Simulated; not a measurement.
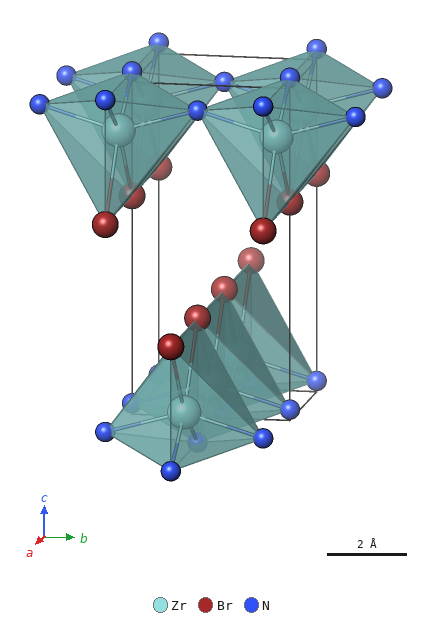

Figure 1. The starting structure (polyhedral view of the cell of the calculation, repeated 2 × 1 × 1, seen slightly off an axis; polyhedra are completed across the faces of the cell).

## ZrBrN: geometry relaxation (part 1 of 2)

- system: ZrBrN (Pmmn, 6 atoms in the cell)
- method: DFT, PBE, dispersion d3bj, plane waves, PAW, no spin polarisation

The structure derives from an entry of the Crystallography Open Database.

Log
```
Engine: dft, aarch64-unknown-linux-gnu
Pseudopotentials: kind: paw
Pseudopotential: Zr, paw, valence charge 12, recommended cutoff 420 eV (normal), Zr.paw
Pseudopotential: Br, paw, valence charge 7, recommended cutoff 420 eV (normal), Br.paw
Pseudopotential: N, paw, valence charge 5, recommended cutoff 420 eV (normal), N.paw
Functional definition: PBE
  parameter kappa = 0.804
  parameter beta = 0.06672455060314922
  exchange = pbe_x(kappa = kappa, mu = beta*pi^2/3)
  correlation = pbe_c(beta = beta)
Crystal: 6 atoms, lattice volume = 128.443 Å³
Basis set: ecut = 420 eV, 2469 PW (Γ), exchange–correlation on 50×60×120 points (8 copies of the dense FFT grid, shifted against one another)
Bands: 30, of which v1, the nominal top of the filled ones, is band 24 counted from 1 (23 counted from 0)
Symmetry: 8 space group operations
Space group: Pmmn (ITA 59), of the structure as read, at distance tolerance 5.0e-5 Å
k-points: 18 of 32
Non-local potential: Zr, projectors of the file, l = 0: 3, l = 1: 2, l = 2: 2, l = 3: 2
Non-local potential: Br, projectors of the file, l = 0: 2, l = 1: 2, l = 2: 2
Non-local potential: N, projectors of the file, l = 0: 2, l = 1: 2, l = 2: 1
PAW form: soft (Blöchl's): semilocal exchange-correlation on the pseudo side does not see the compensation charge
PAW one-centre angular grid: Zr, 590 points (default); XC on 64 Gauss nodes
PAW one-centre angular grid: Br, 110 points (default); XC on 64 Gauss nodes
PAW one-centre angular grid: N, 110 points (default); XC on 64 Gauss nodes
Initial density: superposition of atomic densities (neutral atoms: chi_scale 0, normalization atom), corrected by the library's trained network
Initial wavefunctions: pseudopotential atomic-orbital guess
Functional: x = pbe(κ = 0.804, μ = 0.2195149727645171), c = pbe(β = 0.06672455060314922)
SCF iter   1: F=—  HF=-14713.452419 eV  |F-HF|=—  |Δ(HF+E_count)|=         —  Δρ=2.06e-3  dr2=3.39e-3  ethr=1.77e-3  ⟨swp⟩=6.8  Hψ=2581  notcnv=0
preconditioner: auto → Resta (q_TF=auto, 2.316 Å⁻¹)  ε∞=5.4  [insulator: Δε(μ)=1.794 eV  Ē_g=8.882 eV  σ=0.020 eV  W_gap=1.00  n_scr=26 (ndim 8)  ℏωp=18.5 eV  f_vac=0.060  D(μ)=0.00/eV (n_scr^D=0)  ε∞_Penn≈5.4]
SCF iter   2: F=—  HF=-14713.453931 eV  |F-HF|=—  |Δ(HF+E_count)|=   1.51e-3  Δρ=1.10e-3  dr2=5.27e-4  ethr=7.06e-6  ⟨swp⟩=2.2  Hψ=1196  notcnv=0  defer=29
SCF iter   3: F=—  HF=-14713.454877 eV  |F-HF|=—  |Δ(HF+E_count)|=   9.46e-4  Δρ=2.80e-4  dr2=4.61e-5  ethr=1.10e-6  ⟨swp⟩=2.3  Hψ=863  notcnv=0  defer=29
SCF iter   4: F=—  HF=-14713.455001 eV  |F-HF|=—  |Δ(HF+E_count)|=   1.24e-4  Δρ=8.08e-5  dr2=8.39e-6  ethr=9.61e-8  ⟨swp⟩=2.1  Hψ=872  notcnv=0  defer=29
SCF iter   5: F=—  HF=-14713.455003 eV  |F-HF|=—  |Δ(HF+E_count)|=   2.49e-6  Δρ=3.39e-5  dr2=1.98e-6  ethr=1.75e-8  ⟨swp⟩=2.0  Hψ=758  notcnv=0  defer=29
SCF iter   6: F=—  HF=-14713.455004 eV  |F-HF|=—  |Δ(HF+E_count)|=   1.03e-6  Δρ=8.71e-6  dr2=1.81e-7  ethr=4.12e-9  ⟨swp⟩=2.0  Hψ=743  notcnv=0  defer=29
SCF iter   7: F=-14713.455004 eV  HF=-14713.455004 eV  |F-HF|=7.55e-10  |Δ(HF+E_count)|=   1.71e-7  Δρ=2.01e-6  dr2=1.08e-8  ethr=2.08e-10  ⟨swp⟩=14.2  Hψ=4100  notcnv=0
SCF 1 converged in 7 iterations: F = -14713.455004 eV  dr2 = 1.08e-8
  greatest PAW one-centre occupation: 0.995 electrons in one spin orbital (limit 2), on the Zr atom at site 1 (counted from 0), in its partial waves of l = 0
relax step   1: F+E_penalty+E_count = -14713.45500436 eV  Δ(F+E_penalty+E_count) = +0.000e0 eV  max|allowed force component| = 4.641e-2 eV/Å  Δτ_max = 0.0000 Å  P = +0.110 GPa  Ω = 128.443 Å³  (7 SCF iters, dr2 threshold 1.00e-7 eV, accepted)
Crystal: 6 atoms, lattice volume = 128.665 Å³
Basis set: ecut = 420 eV, 2461 PW (Γ), exchange–correlation on 50×60×120 points (8 copies of the dense FFT grid, shifted against one another)
Initial density: handed on by an earlier stage of this run
Initial wavefunctions: those handed on with the density
iter 1 solved again at ethr=8.61e-7 eV; its pass at ethr=3.10e-3 eV (dr2=4.13e-4 eV) is discarded
SCF iter   1: F=—  HF=-14713.455122 eV  |F-HF|=—  |Δ(HF+E_count)|=         —  Δρ=4.19e-4  dr2=3.98e-4  ethr=8.61e-7  ⟨swp⟩=2.7  Hψ=2979  notcnv=0
preconditioner: auto → Resta (q_TF=auto, 2.315 Å⁻¹)  ε∞=5.4  [insulator: Δε(μ)=1.776 eV  Ē_g=8.865 eV  σ=0.020 eV  W_gap=1.00  n_scr=26 (ndim 8)  ℏωp=18.5 eV  f_vac=0.063  D(μ)=0.00/eV (n_scr^D=0)  ε∞_Penn≈5.4]
SCF iter   2: F=—  HF=-14713.455038 eV  |F-HF|=—  |Δ(HF+E_count)|=   8.44e-5  Δρ=2.01e-4  dr2=7.29e-5  ethr=8.29e-7  ⟨swp⟩=2.2  Hψ=730  notcnv=0
SCF iter   3: F=—  HF=-14713.455044 eV  |F-HF|=—  |Δ(HF+E_count)|=   5.59e-6  Δρ=1.05e-4  dr2=2.01e-5  ethr=1.52e-7  ⟨swp⟩=2.0  Hψ=775  notcnv=0
SCF iter   4: F=—  HF=-14713.455040 eV  |F-HF|=—  |Δ(HF+E_count)|=   3.36e-6  Δρ=3.08e-5  dr2=1.63e-6  ethr=4.19e-8  ⟨swp⟩=2.0  Hψ=787  notcnv=0
SCF iter   5: F=-14713.455041 eV  HF=-14713.455041 eV  |F-HF|=9.44e-8  |Δ(HF+E_count)|=   2.15e-7  Δρ=7.88e-6  dr2=1.22e-7  ethr=4.98e-10  ⟨swp⟩=8.7  Hψ=4165  notcnv=0
SCF 2 converged in 5 iterations: F = -14713.455041 eV  dr2 = 1.22e-7
relax step   2: F+E_penalty+E_count = -14713.45504065 eV  Δ(F+E_penalty+E_count) = -3.628e-5 eV  max|allowed force component| = 2.449e-2 eV/Å  Δτ_max = 0.0033 Å  P = -0.015 GPa  Ω = 128.665 Å³  energy of the carried Pulay correction = -2.084e-4 eV  (5 SCF iters, dr2 threshold 2.39e-7 eV, accepted)
Crystal: 6 atoms, lattice volume = 128.487 Å³
iter 1 solved again at ethr=4.30e-7 eV; its pass at ethr=3.10e-3 eV (dr2=2.06e-4 eV) is discarded
SCF iter   1: F=—  HF=-14713.455326 eV  |F-HF|=—  |Δ(HF+E_count)|=         —  Δρ=2.49e-4  dr2=2.10e-4  ethr=4.30e-7  ⟨swp⟩=2.5  Hψ=2753  notcnv=0
preconditioner: auto → Resta (q_TF=auto, 2.315 Å⁻¹)  ε∞=5.4  [insulator: Δε(μ)=1.783 eV  Ē_g=8.859 eV  σ=0.020 eV  W_gap=1.00  n_scr=26 (ndim 8)  ℏωp=18.5 eV  f_vac=0.061  D(μ)=0.00/eV (n_scr^D=0)  ε∞_Penn≈5.4]
SCF iter   2: F=—  HF=-14713.455287 eV  |F-HF|=—  |Δ(HF+E_count)|=   3.87e-5  Δρ=1.35e-4  dr2=4.29e-5  ethr=4.30e-7  ⟨swp⟩=2.1  Hψ=657  notcnv=0
SCF iter   3: F=—  HF=-14713.455301 eV  |F-HF|=—  |Δ(HF+E_count)|=   1.37e-5  Δρ=5.27e-5  dr2=6.35e-6  ethr=8.94e-8  ⟨swp⟩=2.0  Hψ=737  notcnv=0
SCF iter   4: F=—  HF=-14713.455300 eV  |F-HF|=—  |Δ(HF+E_count)|=   1.47e-6  Δρ=3.07e-5  dr2=1.38e-6  ethr=1.32e-8  ⟨swp⟩=2.0  Hψ=787  notcnv=0
SCF iter   5: F=—  HF=-14713.455300 eV  |F-HF|=—  |Δ(HF+E_count)|=   5.08e-8  Δρ=6.53e-6  dr2=7.01e-8  ethr=2.88e-9  ⟨swp⟩=2.0  Hψ=782  notcnv=0
SCF iter   6: F=-14713.455300 eV  HF=-14713.455300 eV  |F-HF|=8.33e-9  |Δ(HF+E_count)|=   7.89e-8  Δρ=1.59e-6  dr2=3.60e-9  ethr=7.81e-11  ⟨swp⟩=9.9  Hψ=3644  notcnv=0
SCF 3 converged in 6 iterations: F = -14713.455300 eV  dr2 = 3.60e-9
relax step   3: F+E_penalty+E_count = -14713.45529977 eV  Δ(F+E_penalty+E_count) = -2.591e-4 eV  max|allowed force component| = 6.452e-3 eV/Å  Δτ_max = 0.0045 Å  P = -0.029 GPa  Ω = 128.487 Å³  energy of the carried Pulay correction = -4.121e-5 eV  (6 SCF iters, dr2 threshold 3.75e-8 eV, accepted)
iter 1 solved again at ethr=3.23e-8 eV; its pass at ethr=3.10e-3 eV (dr2=1.55e-5 eV) is discarded
SCF iter   1: F=—  HF=-14713.455334 eV  |F-HF|=—  |Δ(HF+E_count)|=         —  Δρ=6.09e-5  dr2=1.52e-5  ethr=3.23e-8  ⟨swp⟩=2.7  Hψ=2715  notcnv=0
preconditioner: auto → Resta (q_TF=auto, 2.316 Å⁻¹)  ε∞=5.4  [insulator: Δε(μ)=1.783 eV  Ē_g=8.863 eV  σ=0.020 eV  W_gap=1.00  n_scr=26 (ndim 8)  ℏωp=18.5 eV  f_vac=0.061  D(μ)=0.00/eV (n_scr^D=0)  ε∞_Penn≈5.4]
SCF iter   2: F=—  HF=-14713.455352 eV  |F-HF|=—  |Δ(HF+E_count)|=   1.82e-5  Δρ=2.96e-5  dr2=2.99e-6  ethr=3.17e-8  ⟨swp⟩=2.3  Hψ=680  notcnv=0
SCF iter   3: F=—  HF=-14713.455352 eV  |F-HF|=—  |Δ(HF+E_count)|=   1.27e-8  Δρ=1.60e-5  dr2=6.08e-7  ethr=6.23e-9  ⟨swp⟩=2.0  Hψ=743  notcnv=0
SCF iter   4: F=—  HF=-14713.455352 eV  |F-HF|=—  |Δ(HF+E_count)|=   1.08e-7  Δρ=6.98e-6  dr2=8.17e-8  ethr=1.27e-9  ⟨swp⟩=2.0  Hψ=785  notcnv=0
SCF iter   5: F=—  HF=-14713.455352 eV  |F-HF|=—  |Δ(HF+E_count)|=  8.71e-10  Δρ=1.58e-6  dr2=4.67e-9  ethr=1.70e-10  ⟨swp⟩=2.0  Hψ=820  notcnv=0
SCF iter   6: F=-14713.455352 eV  HF=-14713.455352 eV  |F-HF|=3.73e-10  |Δ(HF+E_count)|=   4.76e-9  Δρ=4.89e-7  dr2=4.29e-10  ethr=5.42e-12  ⟨swp⟩=8.8  Hψ=3301  notcnv=0
SCF 4 converged in 6 iterations: F = -14713.455352 eV  dr2 = 4.29e-10
relax step   4: F+E_penalty+E_count = -14713.45535225 eV  Δ(F+E_penalty+E_count) = -5.248e-5 eV  max|allowed force component| = 1.986e-3 eV/Å  Δτ_max = 0.0006 Å  P = +0.005 GPa  Ω = 128.443 Å³  energy of the carried Pulay correction = -3.979e-8 eV  (6 SCF iters, dr2 threshold 2.60e-9 eV, accepted)
Initial wavefunctions: pseudopotential atomic-orbital guess (no wavefunctions were taken with the density)
iter 1 solved again at ethr=1.17e-7 eV; its pass at ethr=3.10e-3 eV (dr2=5.63e-5 eV) is discarded
SCF iter   1: F=—  HF=-14713.455321 eV  |F-HF|=—  |Δ(HF+E_count)|=         —  Δρ=7.42e-6  dr2=7.02e-9  ethr=1.17e-7  ⟨swp⟩=4.0  Hψ=4450  notcnv=0
eigensolver tolerance schedule: the retry pair's looser diagonalisation over-reported the residual by 8016.41 of it (diagonalisation noise at 0.44 of the residual, at the tolerance the schedule requests for it); recorded, not acted on — ethr = c·dr2/N_el stays at c = 1.0e-1
preconditioner: auto → Resta (q_TF=auto, 2.316 Å⁻¹)  ε∞=5.4  [insulator: Δε(μ)=1.783 eV  Ē_g=8.864 eV  σ=0.020 eV  W_gap=1.00  n_scr=26 (ndim 8)  ℏωp=18.5 eV  f_vac=0.061  D(μ)=0.00/eV (n_scr^D=0)  ε∞_Penn≈5.4]
SCF iter   2: F=—  HF=-14713.455346 eV  |F-HF|=—  |Δ(HF+E_count)|=   2.49e-5  Δρ=3.96e-6  dr2=1.95e-9  ethr=1.46e-11  ⟨swp⟩=4.1  Hψ=1530  notcnv=0
SCF iter   3: F=—  HF=-14713.455346 eV  |F-HF|=—  |Δ(HF+E_count)|=   7.68e-8  Δρ=1.05e-6  dr2=3.42e-10  ethr=4.07e-12  ⟨swp⟩=2.0  Hψ=783  notcnv=0
SCF iter   4: F=-14713.455346 eV  HF=-14713.455346 eV  |F-HF|=1.82e-11  |Δ(HF+E_count)|=   4.48e-9  Δρ=1.93e-7  dr2=4.72e-11  ethr=1.00e-12  ⟨swp⟩=6.2  Hψ=3151  notcnv=0
SCF 5 converged in 4 iterations: F = -14713.455346 eV  dr2 = 4.72e-11
relax step   5: F+E_penalty+E_count = -14713.45534637 eV  Δ(F+E_penalty+E_count) = +5.880e-6 eV  max|allowed force component| = 1.921e-3 eV/Å  Δτ_max = 0.0000 Å  P = +0.004 GPa  Ω = 128.443 Å³  stress off target by 7.78e-3 GPa  SCF on the basis re-selected at this cell (its energy is not comparable with the rows above)  (4 SCF iters)
```

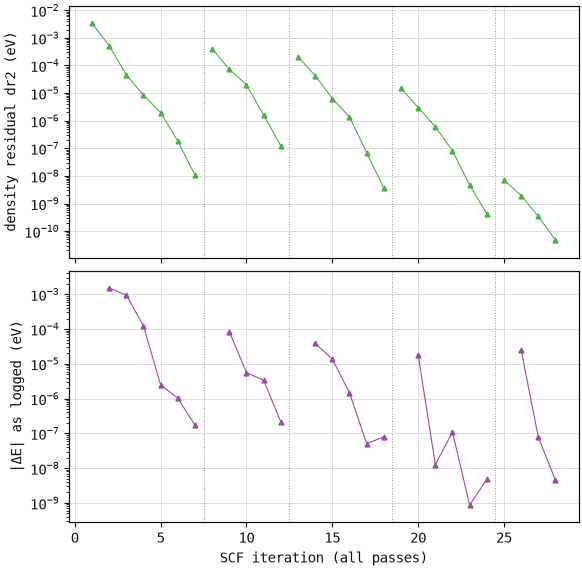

Figure 2. Convergence of the self-consistent field: density residual dr2 and size of the energy change against the SCF iteration. The dotted lines part the SCF passes of the relaxation: geometry steps, rejected trials and re-solves on a re-selected basis. The 5 passes take 4 to 7 iterations each, 28 in all.

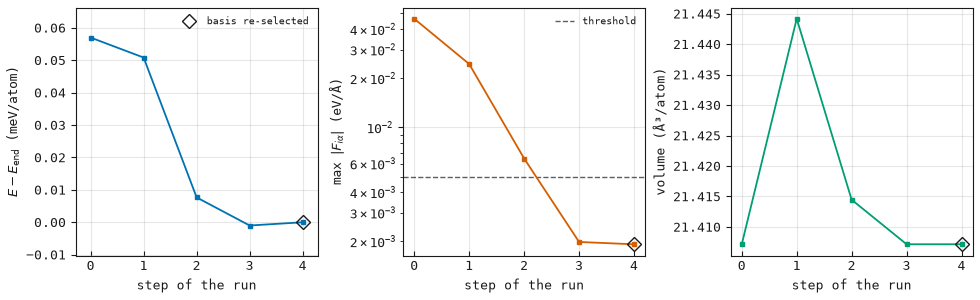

Figure 3. Progress of the relaxation, step by step (the first geometry is step 0 here and step 1 in the log). After 3 geometry steps the energy has fallen by 0.1 meV per atom. Largest force component: 0.046 eV/Å at the start, 0.0019 eV/Å at the end. The pressure goes from 0.11 to 0.00 GPa. The largest moves relative to the cell, 0.005 Å, are those of N5 and N6. Largest moves by element: N 0.005 Å, Br 0.001 Å. Zr stays in place. The space group stays Pmmn (No. 59). A last SCF at the same geometry on a re-selected plane-wave basis shifts the energy by +0.0 meV per atom. (Atoms are counted from 1 in the order of the input.)

Timing: the PBE+D3(BJ) cell relaxation behind this (6 atoms in its input) took 49 s on one thread of Arm Neoverse N1, with a peak memory of 0.4 GiB. Launch command: `dft run input.yaml --threads 1 --pin off --max-ram 2560MiB --backend cpu --events-out ev --progress --plain --runs-dir out`. The host was shared, so the time is rough. The program was a development build.
